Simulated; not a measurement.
# CHAl (singlet): correlated methods under varied settings at distance Al1–C2 = 6.504 Å

Aim: run CHAl (singlet) at one geometry under a spread of methods and options, and see what each costs and gives.

Method: the settings change from run to run; program: unnamed code, Gaussian basis.

35 further runs of the same task are left out: 7 for a known fault of the program, 22 that didn't finish, 6 set aside as unsound or not needed.

**1. The geometry**

The geometry derives from a PBE0/def2-TZVP stationary point (not a proven minimum). One bond is set to the value named and the two fragments are kept rigid.

3 atoms, charge 0, spin multiplicity 1.

Atoms are counted from 1 here; the program's logs count them from 0.

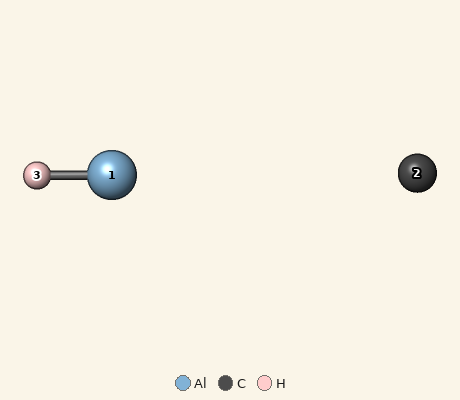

The structure; aluminium light blue, carbon dark grey, hydrogen pink; atoms are numbered from 1 in the order of the file.

**2. CCSD(T) on RHF/6-31G**

in.yaml reads:

```yaml
crystal:
  periodic: [false, false, false]
  atoms:
    - {symbol: Al, position_ang: [0.000000, 0.000000, 1.637630]}
    - {symbol: C, position_ang: [0.000000, 0.000000, -4.866370]}
    - {symbol: H, position_ang: [0.000000, 0.000000, 3.228741]}
basis:
  gaussian: {orbitals: 6-31G}
magnetization: {spin_polarized: false}
correlation: {method: ccsd_t, electrons: outside_noble_gas}
scf: {lower_state_search: off}
```

Started as:

```bash
$ dft run in.yaml --threads 1 --pin off --events-out ev --progress --plain --max-ram 2393MiB
```

Log, cut to the lines that bear on the results:

```text
Functional definition: HF
  name "HF"
  cite "Fock, Z. Phys. 61, 126 (1930) doi:10.1007/BF01340294"
  parent pbe
[...]
297 factors; integrals over basis functions are off by at most 1.5e-4 eV
[...]
mean field -7619.54678875 eV, -280.0131797721 hartree, gradient 1.2e-6 eV, S^2 0.000000; 0 other end points of the search recorded, 0 dependent functions left out
6 core orbitals not correlated: weight in the atoms' cores, before any rotation towards them, 1.000 or more for the frozen orbitals, at most 0.000 for the correlated occupied ones
reference -7619.54678875 eV, -280.0131797721 hartree; 4, 4 occupied and 14, 14 virtual orbitals, 297 factors
second order -1.79793398 eV of doubles, -0.00000000 eV of singles
cycle   1  -2.41492282 eV  change   -6.2e-1 eV  update   8.6e-2
[...]
cycle  21  -2.95861937 eV  change    9.8e-6 eV  update   4.3e-6
perturbative correction -0.05612367 eV, -0.0020625070 hartree
Total energy: -7622.56153179 eV, -280.1239695355 hartree
Checks for a lower state left out: stability, starts, cluster_reference, orbital_swaps, neighbouring_geometries, increment
```

It took 0.33 s on 1 thread of Arm Neoverse V2, shared host.

From the report: correlation -3.0147 eV; T1 0.010; largest double amplitude 0.29.

**3. CCSD(T) on RHF/6-31G**

Changes to in.yaml since step 2:

```diff
@@ -7,5 +7,5 @@
 basis:
-  gaussian: {orbitals: 6-31G}
+  gaussian: {orbitals: 6-31G, fitting: {mean_field: def2-universal-jkfit}}
 magnetization: {spin_polarized: false}
 correlation: {method: ccsd_t, electrons: outside_noble_gas}
-scf: {lower_state_search: off}
+output: {forces: true}
```

The command is unchanged.

Log, cut to the lines that bear on the results:

```text
Functional definition: HF
  name "HF"
  cite "Fock, Z. Phys. 61, 126 (1930) doi:10.1007/BF01340294"
  parent pbe
[...]
221 factors; integrals over basis functions are off by at most 1.0e-1 eV
[...]
mean field -7619.54698110 eV, -280.0131868411 hartree, gradient 5.7e-7 eV, S^2 0.000000; 9 other end points of the search recorded, 0 dependent functions left out; unrestricted orbitals would lower it
[...]
determinant -7619.54698110 eV, -280.0131868411 hartree, with singles and doubles -7622.47101851 eV, -280.1206432337 hartree
determinant -7619.52977029 eV, -280.0125543553 hartree, with singles and doubles -7622.45912253 eV, -280.1202060647 hartree
determinant -7619.54698110 eV, -280.0131868411 hartree, with singles and doubles -7622.50604118 eV, -280.1219302933 hartree
determinant -7619.52977029 eV, -280.0125543553 hartree, with singles and doubles -7622.49523465 eV, -280.1215331605 hartree
[...]
reference -7619.54698110 eV, -280.0131868411 hartree; 4, 4 occupied and 14, 14 virtual orbitals, 221 factors
second order -1.79675995 eV of doubles, -0.00000000 eV of singles
cycle   1  -2.95905910 eV  change    9.8e-7 eV  update   3.0e-6
[...]
cycle  43  -2.95906414 eV  change   -1.5e-9 eV  update   8.6e-9
perturbative correction -0.05613007 eV, -0.0020627420 hartree
WARN: the results are in doubt because among natural orbitals full CI differs from the method by -0.091 eV
[...]
Total energy: -7622.56217531 eV, -280.1239931846 hartree
Atom 0 at     0.000000     0.000000     1.637630 Å, force     0.000000    -0.000000    -1.440700 eV/Å
Atom 1 at     0.000000     0.000000    -4.866370 Å, force    -0.000000     0.000000     0.003823 eV/Å
Atom 2 at     0.000000     0.000000     3.228741 Å, force    -0.000000     0.000000     1.436878 eV/Å
Dipole moment:     0.000000    -0.000000     0.078978 e Å
In doubt: among natural orbitals full CI differs from the method by -0.091 eV
```

Wall time 0.87 s (1 thread of Arm Neoverse V2, shared host).

From the report: correlation -3.0152 eV; T1 0.010; largest double amplitude 0.29. The program marks this result as in doubt; its last lines say why.

**4. CASCI(4,6)/6-31G**

in.yaml reads:

```yaml
crystal:
  periodic: [false, false, false]
  atoms:
    - {symbol: Al, position_ang: [0.000000, 0.000000, 1.637630]}
    - {symbol: C, position_ang: [0.000000, 0.000000, -4.866370]}
    - {symbol: H, position_ang: [0.000000, 0.000000, 3.228741]}
basis:
  gaussian: {orbitals: 6-31G}
correlation: {active_space: {window: {electrons: 4, orbitals: 6}, fixed_orbitals: true, states: [{multiplicity: 1, weights: [1, 0.5, 1]}], root: 0}}
scf: {lower_state_search: off}
output: {forces: true}
```

Same command.

Log, cut to the lines that bear on the results:

```text
Functional definition: HF
  name "HF"
  cite "Fock, Z. Phys. 61, 126 (1930) doi:10.1007/BF01340294"
  parent pbe
[...]
478 factors; integrals over basis functions are off by at most 6.1e-8 eV
[...]
mean field -7619.54682246 eV, -280.0131810113 hartree, gradient 2.0e-6 eV, S^2 0.000000; 0 other end points of the search recorded, 0 dependent functions left out
reference -7619.54682246 eV, -280.0131810113 hartree; 10, 10 occupied and 14, 14 virtual orbitals, 478 factors
state -7620.16812250 eV, -280.0360133662 hartree
state -7620.02219234 eV, -280.0306505319 hartree
state -7619.98950647 eV, -280.0294493482 hartree
[...]
Total energy: -7620.16812250 eV, -280.0360133662 hartree
Atom 0 at     0.000000     0.000000     1.637630 Å, force    -0.000000     0.000000    -0.948236 eV/Å
Atom 1 at     0.000000     0.000000    -4.866370 Å, force    -0.000000     0.000000    -0.009252 eV/Å
Atom 2 at     0.000000     0.000000     3.228741 Å, force     0.000000    -0.000000     0.957487 eV/Å
Dipole moment:    -0.000000    -0.000000     0.134767 e Å
Checks for a lower state left out: starts, cluster_reference, orbital_swaps, neighbouring_geometries, increment
```

Run time: 0.36 s. Hardware: 1 thread of Arm Neoverse V2, shared host.

From the report: 57 determinants; active occupations (of the averaged states) 1.96, 1.27, 0.46, 0.27, 0.02, 0.02.

**5. NEVPT4(SD)(4,6)/6-31G**

in.yaml reads:

```yaml
crystal:
  periodic: [false, false, false]
  atoms:
    - {symbol: Al, position_ang: [0.000000, 0.000000, 1.637630]}
    - {symbol: C, position_ang: [0.000000, 0.000000, -4.866370]}
    - {symbol: H, position_ang: [0.000000, 0.000000, 3.228741]}
basis:
  gaussian: {orbitals: 6-31G}
correlation: {method: fic_nevpt4_sd, electrons: all, active_space: {window: {electrons: 4, orbitals: 6}}}
accuracy: high
```

Launched as before.

Log, cut to the lines that bear on the results:

```text
Functional definition: HF
  name "HF"
  cite "Fock, Z. Phys. 61, 126 (1930) doi:10.1007/BF01340294"
  parent pbe
[...]
488 factors; integrals over basis functions are off by at most 5.1e-9 eV
[...]
mean field -7619.54682248 eV, -280.0131810117 hartree, gradient 2.8e-8 eV, S^2 0.000000; 8 other end points of the search recorded, 0 dependent functions left out; unrestricted orbitals would lower it
reference -7619.54682248 eV, -280.0131810117 hartree; 10, 10 occupied and 14, 14 virtual orbitals, 488 factors
state -7621.11667500 eV, -280.0708720279 hartree
state -7621.11667500 eV, -280.0708720279 hartree; corrected -7622.42654854 eV, -280.1190089926 hartree
state -7621.01312049 eV, -280.0670664697 hartree
state -7621.01312049 eV, -280.0670664697 hartree; corrected -7622.67954623 eV, -280.1283064862 hartree
state -7621.01312049 eV, -280.0670664697 hartree; corrected -7622.67954623 eV, -280.1283064862 hartree
the orbitals are reached from a further start. From the first start the search ends at -7621.11566278 eV, -280.0708348293 hartree
WARN: the results are in doubt because another end's mean lies 0.104 eV lower, and its corrected mean 0.253 eV higher
Total energy: -7622.67954623 eV, -280.1283064862 hartree
In doubt: another end's mean lies 0.104 eV lower, and its corrected mean 0.253 eV higher
```

Run time: 3.5 s. Hardware: 1 thread of Arm Neoverse V2, shared host.

From the report: 56 determinants; active occupations 1.90, 1.00, 1.00, 0.05, 0.05, 0.01. Mind the lines of doubt at the end of the log.

**6. CCSDT(Q) on RHF/6-31G**

in.yaml reads:

```yaml
crystal:
  periodic: [false, false, false]
  atoms:
    - {symbol: Al, position_ang: [0.000000, 0.000000, 1.637630]}
    - {symbol: C, position_ang: [0.000000, 0.000000, -4.866370]}
    - {symbol: H, position_ang: [0.000000, 0.000000, 3.228741]}
basis:
  gaussian: {orbitals: 6-31G, fitting: {mean_field: def2-universal-jkfit}}
magnetization: {spin_polarized: false}
correlation: {method: ccsdt_q, electrons: outside_noble_gas}
```

Launched as before.

Log, cut to the lines that bear on the results:

```text
Functional definition: HF
  name "HF"
  cite "Fock, Z. Phys. 61, 126 (1930) doi:10.1007/BF01340294"
  parent pbe
[...]
221 factors; integrals over basis functions are off by at most 1.0e-1 eV
[...]
mean field -7619.54698112 eV, -280.0131868418 hartree, gradient 5.7e-7 eV, S^2 0.000000; 9 other end points of the search recorded, 0 dependent functions left out; unrestricted orbitals would lower it
determinant -7619.54698112 eV, -280.0131868418 hartree, with singles and doubles -7622.47101887 eV, -280.1206432471 hartree
determinant -7619.52977030 eV, -280.0125543559 hartree, with singles and doubles -7622.45912168 eV, -280.1202060334 hartree
determinant -7619.54698112 eV, -280.0131868418 hartree, with singles and doubles -7622.50604091 eV, -280.1219302833 hartree
determinant -7619.52977030 eV, -280.0125543559 hartree, with singles and doubles -7622.49523461 eV, -280.1215331591 hartree
unrestricted determinant -7621.14847902 eV, -280.0720408040 hartree, S^2 1.0462
6 core orbitals not correlated: weight in the atoms' cores, before any rotation towards them, 1.000 or more for the frozen orbitals, at most 0.000 for the correlated occupied ones
reference -7619.54698112 eV, -280.0131868418 hartree; 4, 4 occupied and 14, 14 virtual orbitals, 221 factors
second order -1.79675995 eV of doubles, -0.00000000 eV of singles
cycle   1  -2.41472064 eV  change   -6.2e-1 eV  update   8.6e-2
[...]
cycle  97  -3.03048496 eV  change   -1.1e-8 eV  update   9.7e-7
perturbative correction -0.03869404 eV, -0.0014219798 hartree
Total energy: -7622.61616012 eV, -280.1259770897 hartree
```

Wall time 1.4 s (1 thread of Arm Neoverse V2, shared host).

From the report: correlation -3.0692 eV; T1 0.010; largest double amplitude 0.38.

(Continued in part 2 of 2.)
